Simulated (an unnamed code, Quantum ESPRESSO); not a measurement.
# KBr (Pm-3m): phonons by linear response

Aim: the phonon dispersion of KBr (Pm-3m), checked by a second program.

Program: Quantum ESPRESSO 7.5. Level of theory: DFT LDA, scalar-relativistic, plane waves, JTH PAW pseudopotentials. Results are calculated unless marked as measured.

### 1. Set-up

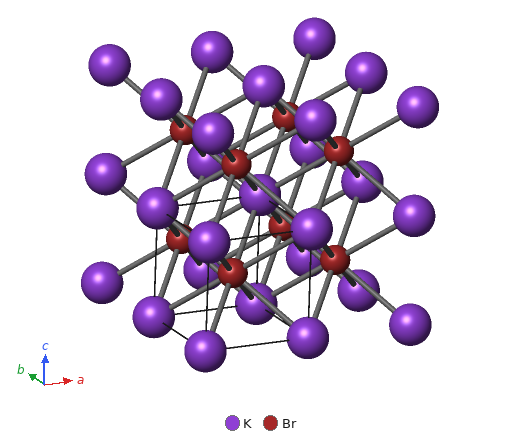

Start, viewed slightly off an axis; potassium purple, bromine red. 2×2×2 cells are drawn. Some periodic images of atoms are drawn too.

### 2. A probe with smearing

Before anything dear is run, a loose run with smearing shows whether this is a metal and how far the cell is from rest.

Contents of probe.in:

```
&CONTROL
  calculation = 'scf'
  prefix      = 'x'
  outdir      = './tmp'
  pseudo_dir  = './pseudo'
  tprnfor     = .true.
  tstress     = .true.
  verbosity   = 'high'
/
&SYSTEM
  ibrav       = 0
  nat         = 2
  ntyp        = 2
  ecutwfc     = 40.0
  ecutrho     = 200.0
  occupations = 'smearing'
  smearing    = 'gaussian'
  degauss     = 0.01
/
&ELECTRONS
  conv_thr         = 1.0d-07
  mixing_beta      = 0.7
  electron_maxstep = 100
/
ATOMIC_SPECIES
 K      39.0983  K.upf
 Br     79.9040  Br.upf
CELL_PARAMETERS angstrom
     4.043499000    0.000000000    0.000000000
     0.000000000    4.043499000    0.000000000
     0.000000000    0.000000000    4.043499000
ATOMIC_POSITIONS crystal
 K      0.000000000   0.000000000   0.000000000
 Br     0.500000000   0.500000000   0.500000000
K_POINTS automatic
 4 4 4 0 0 0
```

On the command line:

```bash
> OMP_NUM_THREADS=1 mpirun -n 2 pw.x -nk 2 -in probe.in > probe.out
```

Log:

```text
[banners, grids, parts of the stress and lines that vanish by symmetry left out]
Program PWSCF v.7.5
     file K.upf: wavefunction(s)  3S 4S 3P 4P 0D renormalized
     file Br.upf: wavefunction(s)  4S 0S 4P 0P renormalized
[...]
kinetic-energy cutoff     =      40.0000  Ry
     charge density cutoff     =     200.0000  Ry
     scf convergence threshold =      1.0E-07
[...]
Exchange-correlation= SLA PW NOGX NOGC
                           (   1   4   0   0   0   0   0)
[...]
48 Sym. Ops., with inversion, found
[...]
(     0          1          0      )
                  (     0          0          1      )
[...]
(  0.0000000  1.0000000  0.0000000 )
                  (  0.0000000  0.0000000  1.0000000 )
[...]
(     0         -1          0      )
[...]
(  0.0000000 -1.0000000  0.0000000 )
[...]
(     0          0          1      )
                  (     1          0          0      )
[...]
( -1.0000000  0.0000000  0.0000000 )
                  (  0.0000000  1.0000000  0.0000000 )
[...]
number of k points=    10  Gaussian smearing, width (Ry)=  0.0100
[...]
End of self-consistent calculation
[...]
the Fermi energy is     2.9208 ev
!    total energy              =    -307.80994809 Ry
[...]
convergence has been achieved in   7 iterations
[...]
atom    1 type  1   force =     0.00000000    0.00000000    0.00000000
     atom    2 type  2   force =     0.00000000    0.00000000    0.00000000
[...]
Total force =     0.000000     Total SCF correction =     0.000000
[...]
total   stress  (Ry/bohr**3)                   (kbar)     P=      -25.62
[...]
XML data file, charge density, pseudopotentials, collected wavefunctions

   JOB DONE.
```

It took 4.1 s on 2 MPI ranks of Intel Xeon Platinum 8488C (Sapphire Rapids), shared host; 6.9 s of CPU time.

Numbers from this step:

| Item | Value |
| --- | --- |
| volume per atom | 33.06 Å³ |
| pressure | -2.562 GPa |
| gap on the k-mesh | 3.464 eV |

A gap of 3.5 eV opens on this mesh, so the crystal is taken as an insulator; the start stands at -2.6 GPa.

### 3. Relaxation

Frequencies change by per cents with a per cent of volume, so the structure is first brought to rest at this level of theory.

Contents of relax.in:

```
&CONTROL
  calculation   = 'vc-relax'
  prefix        = 'x'
  outdir        = './tmp'
  pseudo_dir    = './pseudo'
  tprnfor       = .true.
  tstress       = .true.
  forc_conv_thr = 2.0d-05
  etot_conv_thr = 1.0d-07
  nstep         = 40
/
&SYSTEM
  ibrav       = 0
  nat         = 2
  ntyp        = 2
  ecutwfc     = 40.0
  ecutrho     = 200.0
  occupations = 'fixed'
  nbnd        = 10
/
&ELECTRONS
  conv_thr         = 1.0d-11
  mixing_beta      = 0.7
  electron_maxstep = 100
/
&IONS
/
&CELL
  press_conv_thr = 0.1
/
ATOMIC_SPECIES
 K      39.0983  K.upf
 Br     79.9040  Br.upf
CELL_PARAMETERS angstrom
     4.043499000    0.000000000    0.000000000
     0.000000000    4.043499000    0.000000000
     0.000000000    0.000000000    4.043499000
ATOMIC_POSITIONS crystal
 K      0.000000000   0.000000000   0.000000000
 Br     0.500000000   0.500000000   0.500000000
K_POINTS automatic
 6 6 6 0 0 0
```

On the command line:

```bash
> OMP_NUM_THREADS=1 mpirun -n 2 pw.x -nk 2 -in relax.in > relax.out
```

Log:

```text
[banners, grids, parts of the stress and lines that vanish by symmetry left out]
[banner, memory and clock lines left out]
Program PWSCF v.7.5

[...]
kinetic-energy cutoff     =      40.0000  Ry
     charge density cutoff     =     200.0000  Ry
     scf convergence threshold =      1.0E-11
[...]
energy convergence thresh.=      1.0E-07
     force convergence thresh. =      2.0E-05
     press convergence thresh. =      1.0E-01
     Exchange-correlation= SLA PW NOGX NOGC
                           (   1   4   0   0   0   0   0)
[...]
48 Sym. Ops., with inversion, found
[...]
number of k points=    20
[...]
End of self-consistent calculation
[...]
highest occupied, lowest unoccupied level (ev):     2.0195    5.4879
!    total energy              =    -307.81030547 Ry
[...]
convergence has been achieved in  16 iterations
[...]
atom    1 type  1   force =     0.00000000    0.00000000    0.00000000
     atom    2 type  2   force =     0.00000000    0.00000000    0.00000000
     Total force =     0.000000     Total SCF correction =     0.000000
[...]
total   stress  (Ry/bohr**3)                   (kbar)     P=      -25.99
[...]
number of bfgs steps    =   0
[...]
CELL_PARAMETERS (angstrom)
[...]
ATOMIC_POSITIONS (crystal)
K                0.0000000000        0.0000000000        0.0000000000
Br               0.5000000000        0.5000000000        0.5000000000
[...]
New effective cutoffs (rho, wfc):  200.56   40.34
[...]
End of self-consistent calculation
[...]
highest occupied, lowest unoccupied level (ev):     2.1256    5.6325
!    total energy              =    -307.81131890 Ry
[...]
convergence has been achieved in  11 iterations
[...]
atom    1 type  1   force =     0.00000000    0.00000000    0.00000000
     atom    2 type  2   force =     0.00000000    0.00000000    0.00000000
     Total force =     0.000000     Total SCF correction =     0.000000
[...]
total   stress  (Ry/bohr**3)                   (kbar)     P=      -24.64
[...]
number of bfgs steps    =   1
[...]
WARNING: bfgs curvature condition failed, Theta= 0.851
[...]
CELL_PARAMETERS (angstrom)
[...]
ATOMIC_POSITIONS (crystal)
K                0.0000000000        0.0000000000        0.0000000000
Br               0.5000000000        0.5000000000        0.5000000000
[...]
New effective cutoffs (rho, wfc):  203.25   40.89
[...]
End of self-consistent calculation
[...]
highest occupied, lowest unoccupied level (ev):     2.2892    5.8561
!    total energy              =    -307.81271618 Ry
[...]
convergence has been achieved in  12 iterations
[...]
atom    1 type  1   force =     0.00000000    0.00000000    0.00000000
     atom    2 type  2   force =     0.00000000    0.00000000    0.00000000
     Total force =     0.000000     Total SCF correction =     0.000000
[...]
total   stress  (Ry/bohr**3)                   (kbar)     P=      -22.38
[...]
number of bfgs steps    =   2
[...]
CELL_PARAMETERS (angstrom)
[...]
ATOMIC_POSITIONS (crystal)
[...]
New effective cutoffs (rho, wfc):  207.40   41.72
[...]
End of self-consistent calculation
[...]
convergence has been achieved in  17 iterations
[...]
atom    1 type  1   force =     0.00000000    0.00000000    0.00000000
     atom    2 type  2   force =     0.00000000    0.00000000    0.00000000
     Total force =     0.000000     Total SCF correction =     0.000000
[...]
total   stress  (Ry/bohr**3)                   (kbar)     P=        2.88
[...]
number of bfgs steps    =   5
[...]
New effective cutoffs (rho, wfc):  221.08   44.47
[...]
highest occupied, lowest unoccupied level (ev):     3.4194    7.4251
!    total energy              =    -307.81717483 Ry
[...]
convergence has been achieved in  14 iterations
[...]
atom    1 type  1   force =     0.00000000    0.00000000    0.00000000
     atom    2 type  2   force =     0.00000000    0.00000000    0.00000000
     Total force =     0.000000     Total SCF correction =     0.000000
[...]
total   stress  (Ry/bohr**3)                   (kbar)     P=       -0.30
[...]
number of bfgs steps    =   6
[...]
New effective cutoffs (rho, wfc):  221.26   44.51
[...]
highest occupied, lowest unoccupied level (ev):     3.4310    7.4414
!    total energy              =    -307.81717530 Ry
[...]
convergence has been achieved in  12 iterations
[...]
atom    1 type  1   force =     0.00000000    0.00000000    0.00000000
     atom    2 type  2   force =     0.00000000    0.00000000    0.00000000
     Total force =     0.000000     Total SCF correction =     0.000000
[...]
total   stress  (Ry/bohr**3)                   (kbar)     P=       -0.01
[...]
number of bfgs steps    =   7
[...]
small trust_radius: resetting bfgs history
[...]
CELL_PARAMETERS (angstrom)
[...]
ATOMIC_POSITIONS (crystal)
[...]
New effective cutoffs (rho, wfc):  221.26   44.51
[...]
End of self-consistent calculation
[...]
highest occupied, lowest unoccupied level (ev):     3.4310    7.4415
!    total energy              =    -307.81717530 Ry
[...]
convergence has been achieved in   4 iterations
[...]
atom    1 type  1   force =     0.00000000    0.00000000    0.00000000
     atom    2 type  2   force =     0.00000000    0.00000000    0.00000000
     Total force =     0.000000     Total SCF correction =     0.000000
[...]
total   stress  (Ry/bohr**3)                   (kbar)     P=       -0.01
[...]
bfgs converged in   9 scf cycles and   8 bfgs steps
[...]
End of BFGS Geometry Optimization
     Final enthalpy           =    -307.8171753022 Ry
     File ./tmp/x.bfgs deleted, as requested
[...]
CELL_PARAMETERS (angstrom)
[...]
ATOMIC_POSITIONS (crystal)
K                0.0000000000        0.0000000000        0.0000000000
Br               0.5000000000        0.5000000000        0.5000000000
[...]
Final scf calculation at the relaxed structure.
[...]
kinetic-energy cutoff     =      40.0000  Ry
     charge density cutoff     =     200.0000  Ry
     scf convergence threshold =      1.0E-13
[...]
press convergence thresh. =      1.0E-01
     Exchange-correlation= SLA PW NOGX NOGC
                           (   1   4   0   0   0   0   0)
[...]
48 Sym. Ops., with inversion, found
[...]
number of k points=    20
[...]
c_bands:  1 eigenvalues not converged
     c_bands:  1 eigenvalues not converged
[...]
End of self-consistent calculation
[...]
highest occupied, lowest unoccupied level (ev):     3.4311    7.4414
!    total energy              =    -307.81711732 Ry
[...]
convergence has been achieved in  19 iterations
[...]
atom    1 type  1   force =     0.00000000    0.00000000    0.00000000
     atom    2 type  2   force =     0.00000000    0.00000000    0.00000000
     Total force =     0.000000     Total SCF correction =     0.000000
[...]
total   stress  (Ry/bohr**3)                   (kbar)     P=        0.10
[...]
XML data file, charge density, pseudopotentials, collected wavefunctions
```

Elapsed: 34 s, on 2 MPI ranks.

Relaxation path:

```csv
step,energy less that of the first step (eV),largest force (eV/Å),pressure (GPa),volume (Å³)
1,0.0000,0.0000,-2.60,66.11
2,-0.0138,0.0000,-2.46,65.24
3,-0.0328,0.0000,-2.24,63.94
4,-0.0572,0.0000,-1.84,62.04
5,-0.0830,0.0000,-1.08,59.25
6,-0.0929,0.0000,0.29,55.65
7,-0.0935,0.0000,-0.03,56.37
8,-0.0935,0.0000,0.00,56.30
9,-0.0935,0.0000,0.00,56.30
10,-0.0927,0.0000,0.01,56.30
```

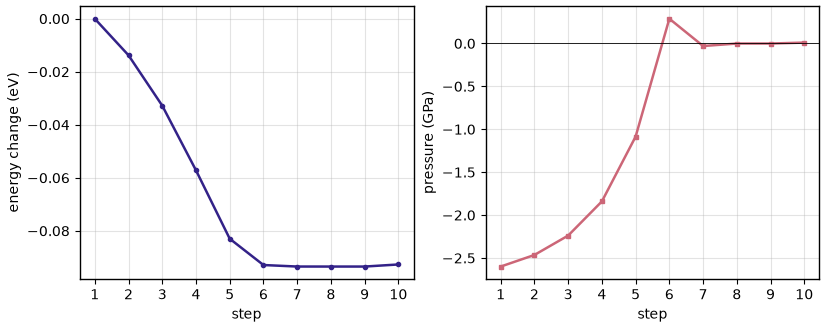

Energy and pressure along the relaxation.

```csv
"conventional cell, symmetrised",before,after,change
a (Å),4.043,3.833,-5.2 %
b (Å),4.043,3.833,-5.2 %
c (Å),4.043,3.833,-5.2 %
volume (Å³/atom),33.06,28.15,-14.8 %
```

The relaxed structure:

```xyz
2
Lattice="3.8327 0.0000 0.0000 0.0000 3.8327 0.0000 0.0000 0.0000 3.8327" Properties=species:S:1:pos:R:3 pbc="T T T"
K     0.0000    0.0000    0.0000
Br    1.9163    1.9163    1.9163
```

The last row of the table of steps is pw.x's closing run on a basis chosen anew for the final cell, so its energy can jump.

This step gave:

```
volume per atom   : 28.15 Å³
pressure          : 0.01 GPa
gap on the k-mesh : 4.010 eV
```

The volume changes by -14.8 % from the cell with which this run began.

### 4. Ground state

Perturbation theory inherits every error of the wavefunctions, so the threshold is set near the limit of the arithmetic. With a gap, occupations are fixed, which also allows the response to an electric field.

Contents of scf.in:

```
&CONTROL
  calculation = 'scf'
  prefix      = 'x'
  outdir      = './tmp'
  pseudo_dir  = './pseudo'
  tprnfor     = .true.
  tstress     = .true.
/
&SYSTEM
  ibrav       = 0
  nat         = 2
  ntyp        = 2
  ecutwfc     = 40.0
  ecutrho     = 200.0
  occupations = 'fixed'
  nbnd        = 10
/
&ELECTRONS
  conv_thr         = 1.0d-12
  mixing_beta      = 0.7
  electron_maxstep = 100
/
ATOMIC_SPECIES
 K      39.0983  K.upf
 Br     79.9040  Br.upf
CELL_PARAMETERS angstrom
     3.832695649    0.000000000    0.000000000
     0.000000000    3.832695649    0.000000000
     0.000000000    0.000000000    3.832695649
ATOMIC_POSITIONS crystal
 K      0.000000000   0.000000000   0.000000000
 Br     0.500000000   0.500000000   0.500000000
K_POINTS automatic
 6 6 6 0 0 0
```

On the command line:

```bash
> OMP_NUM_THREADS=1 mpirun -n 2 pw.x -nk 2 -in scf.in > scf.out
```

Log:

```text
[banners, grids, parts of the stress and lines that vanish by symmetry left out]
[banner, memory and clock lines left out]
Program PWSCF v.7.5

[...]
kinetic-energy cutoff     =      40.0000  Ry
     charge density cutoff     =     200.0000  Ry
     scf convergence threshold =      1.0E-12
[...]
Exchange-correlation= SLA PW NOGX NOGC
                           (   1   4   0   0   0   0   0)
[...]
48 Sym. Ops., with inversion, found
[...]
number of k points=    20
[...]
End of self-consistent calculation
[...]
highest occupied, lowest unoccupied level (ev):     3.4311    7.4414
!    total energy              =    -307.81711732 Ry
[...]
convergence has been achieved in  20 iterations
[...]
atom    1 type  1   force =     0.00000000    0.00000000    0.00000000
     atom    2 type  2   force =     0.00000000    0.00000000    0.00000000
     Total force =     0.000000     Total SCF correction =     0.000000
[...]
total   stress  (Ry/bohr**3)                   (kbar)     P=        0.10
[...]
XML data file, charge density, pseudopotentials, collected wavefunctions
```

It took 6.9 s on 2 MPI ranks.

The cell stands at 0.01 GPa, close enough for phonons.

(Continued in part 2 of 4.)

[Host names and launcher messages were left out of these logs when they were recorded.]

[Logs are printed without paths, hosts, clocks, repeated set-up lines and the standing remarks that a program may print on its own settings, such as how far it seeks lower states.]

[Hosts, paths, dates, database ids (printed as entryN), source tags and the programs' standing remarks are cut or masked in the printed files.]
